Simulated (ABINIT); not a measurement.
# PbS (Galena): a self-consistent loop beyond G0W0, cycle by cycle, part 3 of 3

Aim: iterate the self-energy on PbS (Galena) and follow the gap from cycle to cycle.

ABINIT 10.8.3; PBE and many-body steps on it, plane waves. Known limits of the many-body steps: not at the basis limit; model gap, bands may invert with spin-orbit coupling; mesh may overstate the screening; no spin-orbit coupling; coarse k mesh.

So far. Step 7 (evGW0, cycle 3): Against the cycle before, the gap moves by +0.002 eV. Step 10 (evGW, cycle 1): Against G0W0 in ABINIT (4×4×4 mesh, 150 bands, screening to 163.3 eV, Godby-Needs plasmon pole), the gap moves by +0.129 eV.

The database entry behind the starting cell differs from later determinations by our own check (about 0.1 % short), so it need not match the best structure at ambient conditions.

### 12. Screening, 4×4×4 mesh, 150 bands, screening to 163.3 eV

This step: RPA screening on PBE from quasiparticle energies, plane waves, norm-conserving pseudopotentials.

run.abi

```
acell 3*1.0 Angstrom
rprim 
  0.000000000000 2.965750000000 2.965750000000
  2.965750000000 -0.000000000000 2.965750000000
  2.965750000000 2.965750000000 0.000000000000
ntypat 2
znucl 82 16
natom 2
typat 1 2
xred 
  0.000000000000 0.000000000000 0.000000000000
  0.500000000000 0.500000000000 0.500000000000
pp_dirpath "pseudos"
pseudos "Pb.upf, S.upf"
ecut 32
ngkpt 4 4 4
nshiftk 1
shiftk 0 0 0
kptopt 1
chksymbreak 0
istwfk *1
occopt 1
irdwfk 1
optdriver 3
nband 150
ecuteps 6
inclvkb 2
awtr 1
symchi 1
irdqps 1
gwcalctyp 10
nqptdm 7
qptdm 
  0.2500000000 0.0000000000 0.0000000000
  0.5000000000 0.0000000000 0.0000000000
  0.2500000000 0.2500000000 0.0000000000
  0.5000000000 0.2500000000 0.0000000000
  -0.2500000000 0.2500000000 0.0000000000
  0.5000000000 0.5000000000 0.0000000000
  -0.2500000000 0.5000000000 0.2500000000
indata_prefix "in"
outdata_prefix "out"
tmpdata_prefix "tmp"
```

mrgscr.stdin

```
2
merged
q0_SCR
out_SCR
1
```

On the command line:

```
$ OMP_NUM_THREADS=1 mpirun -n 4 abinit run.abi > log; mrgscr < mrgscr.stdin
```

What it wrote:

```text
.Version 10.8.3 of ABINIT. v10.8.2 released Aug 2026.

 Symmetries : space group Fm -3 m (#225); Bravais cF (face-center cubic)
[... echo of the input left out ...]
== DATASET  1 ==================================================================
-   mpi_nproc: 4, omp_nthreads: 1 (-1 if OMP is not activated)

--- !DatasetInfo
iteration_state: {dtset: 1, }
dimensions: {natom: 2, nkpt: 8, mband: 150, nsppol: 1, nspinor: 1, nspden: 1, mpw: 3071, }
cutoff_energies: {ecut:  32.0, pawecutdg:  -1.0, }
[...]
q-point number  1        q = ( 0.250000, 0.000000, 0.000000) [r.l.u.]
--------------------------------------------------------------------------------
[... chi0 elements left out ...]
  Average fulfillment of the sum rule on Im[epsilon] for q-point    2 :     93.42  [%]

--------------------------------------------------------------------------------
  q-point number  2        q = ( 0.500000, 0.000000, 0.000000) [r.l.u.]
--------------------------------------------------------------------------------
[... chi0 elements left out ...]
  Average fulfillment of the sum rule on Im[epsilon] for q-point    3 :     88.16  [%]

 [... 5 further q-points ...]
```

The job ended after 48 s (4 MPI ranks of Arm Neoverse V1, shared host; peak memory 1 GiB).

This step gave:

| Item | Value |
| --- | --- |
| plasma frequency | 27.20 eV |
| plane waves in the screening matrix | 259 |

This screening reads the quasiparticle levels of the cycle before.

### 13. evGW, cycle 2

This step: evGW on PBE, plane waves, norm-conserving pseudopotentials.

run.abi, as its differences from that of step 12:

```diff
@@ -23,12 +23,10 @@
 irdwfk 1
-optdriver 3
+optdriver 4
 nband 150
-ecuteps 6
-inclvkb 2
-awtr 1
-symchi 1
-irdqps 1
 gwcalctyp 10
-nqptdm 7
-qptdm 
+ecutsigx 32
+symsigma 1
+nkptgw 8
+kptgw 
+  0.0000000000 0.0000000000 0.0000000000
   0.2500000000 0.0000000000 0.0000000000
@@ -40,2 +38,15 @@
   -0.2500000000 0.5000000000 0.2500000000
+bdgw 
+  11 21
+  11 21
+  11 21
+  11 21
+  11 21
+  11 21
+  11 21
+  11 21
+ecuteps 6
+irdscr 1
+ppmodel 1
+irdqps 1
 indata_prefix "in"
```

On the command line:

```
$ OMP_NUM_THREADS=1 mpirun -n 4 abinit run.abi > log
```

What it wrote:

```text
.Version 10.8.3 of ABINIT. v10.8.2 released Aug 2026.

 Symmetries : space group Fm -3 m (#225); Bravais cF (face-center cubic)
[... echo of the input left out ...]
== DATASET  1 ==================================================================
-   mpi_nproc: 4, omp_nthreads: 1 (-1 if OMP is not activated)

--- !DatasetInfo
iteration_state: {dtset: 1, }
dimensions: {natom: 2, nkpt: 8, mband: 150, nsppol: 1, nspinor: 1, nspden: 1, mpw: 3071, }
cutoff_energies: {ecut:  32.0, pawecutdg:  -1.0, }
[...]
.  kptgw no:  3; Maximum DeltaE = (  -0.006  -0.000) for band index: 11
[...]
.  kptgw no:  7; Maximum DeltaE = (   0.003   0.000) for band index:  5
.  kptgw no:  8; Maximum DeltaE = (  -0.004  -0.002) for band index:  1

== END DATASET(S) ==============================================================
================================================================================

 -outvars: echo values of variables after computation  --------
           etotal      0.0000000000E+00
            nband         150
             nkpt           8
          spgroup         225
 [... the other variables as echoed above ...]

 Calculation completed.
```

Wall time 3.8 min (4 MPI ranks); peak memory 1.4 GiB.

Numbers from this step:

| Quantity | Value |
| --- | --- |
| quasiparticle gap on the mesh | 0.7220 eV |
| gap of the density functional on the mesh | 0.3621 eV |
| k of the valence top | 0.5, 0, 0 |
| k of the conduction bottom | 0.5, 0, 0 |
| least direct quasiparticle gap on the computed points | 0.7220 eV |

Against the cycle before, the gap moves by +0.005 eV.

### 14. The runs together

Times are wall times on 4 MPI ranks of Arm Neoverse V1, shared host, good to a factor of about two. A run's time includes the screening step that it read.

```
           run   mesh  bands  screening cutoff (eV)  DFT gap (eV)  gap on the mesh (eV)  direct (eV)  ε∞ used     time
          G0W0  4×4×4    150                  163.3         0.362                 0.588        0.588    71.22     74 s
evGW0, cycle 1  4×4×4    150                  163.3         0.362                 0.656        0.656    71.22  4.8 min
evGW0, cycle 2  4×4×4    150                  163.3         0.362                 0.630        0.630    71.22  4.8 min
evGW0, cycle 3  4×4×4    150                  163.3         0.362                 0.632        0.632    71.22  4.8 min
 evGW, cycle 1  4×4×4    150                  163.3         0.362                 0.717        0.717    37.57  4.8 min
 evGW, cycle 2  4×4×4    150                  163.3         0.362                 0.722        0.722    34.81  4.8 min
```

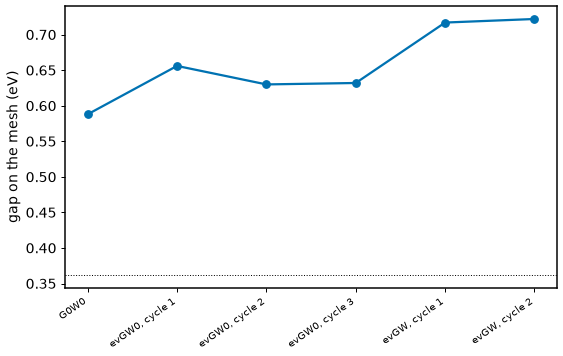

The gap through the cycles; the dotted line is the starting gap.

### 15. Results

| Property | Result |
| --- | --- |
| G0W0 | 0.588 eV |
| evGW0, cycle 1 | 0.656 eV |
| evGW0, cycle 2 | 0.630 eV |
| evGW0, cycle 3 | 0.632 eV |
| evGW, cycle 1 | 0.717 eV |
| evGW, cycle 2 | 0.722 eV |
| known limits | not at the basis limit; model gap, bands may invert with spin-orbit coupling; mesh may overstate the screening; no spin-orbit coupling; coarse k mesh |

What this shows: Only the bands that the input lists are updated; the others, empty or deep, keep the functional's energies or take a rigid shift. The evGW loop starts from the last levels of evGW0, so its cycles and time come on top of those. evGW0 ends at 0.63 eV, +0.04 eV from G0W0, after 3 cycles that took 12 min beside the first screening; the last moved the gap by 0.002 eV. evGW ends at 0.72 eV, +0.13 eV from G0W0, after 2 cycles that took 9.6 min beside the first screening; the last moved the gap by 0.005 eV. The first cycle of evGW0 takes the full correction, without the factor Z, so it overshoots the one-shot value. Bands and cutoff are finite, so the gap is not at the basis limit. The miss can reach some tenths of an eV and take either sign; the mesh is an error of its own. The 4×4×4 mesh is coarse for this cell, which bears on the long-range parts of exchange and screening. Where an edge is built on 6p states of lead, bismuth or thallium, scalar-relativistic gaps usually stand too wide, by a few tenths to over one eV. With atoms this heavy and so narrow a gap, spin-orbit coupling can invert the bands. These scalar-relativistic gaps are then model values, not to be set against experiment, and a spin-orbit change taken from DFT can't simply be added. The RPA ε∞ on this mesh reaches over 25; with a narrow direct gap a coarse mesh can overstate it, and the correction is then too small. In the updated screening the q = 0 part is built from Kohn-Sham bands under a rigid shift, the other q from the quasiparticle levels.

[Paths, hosts, dates, memory and timing lines, banners, echoed tables and standing remarks are left out of the program output.]

[Logs are printed without paths, hosts, clocks, repeated set-up lines and the standing remarks that a program may print on its own settings, such as how far it seeks lower states.]

[Runs of the session that timed out or met a known fault of the program may be left out.]

[Hosts, paths, dates, database ids (printed as entryN), source tags and the programs' standing remarks are cut or masked in the printed files.]

[G0W0 gaps are taken among the corrected bands and points alone; a level outside them can change the order at an edge.]

[Where the unnamed code stands beside ABINIT at settings called matched, ABINIT's density can come from a denser mesh and the files from another edition; pairs whose starting gaps differed by over 0.03 eV were left out, so agreement reads better than it is.]
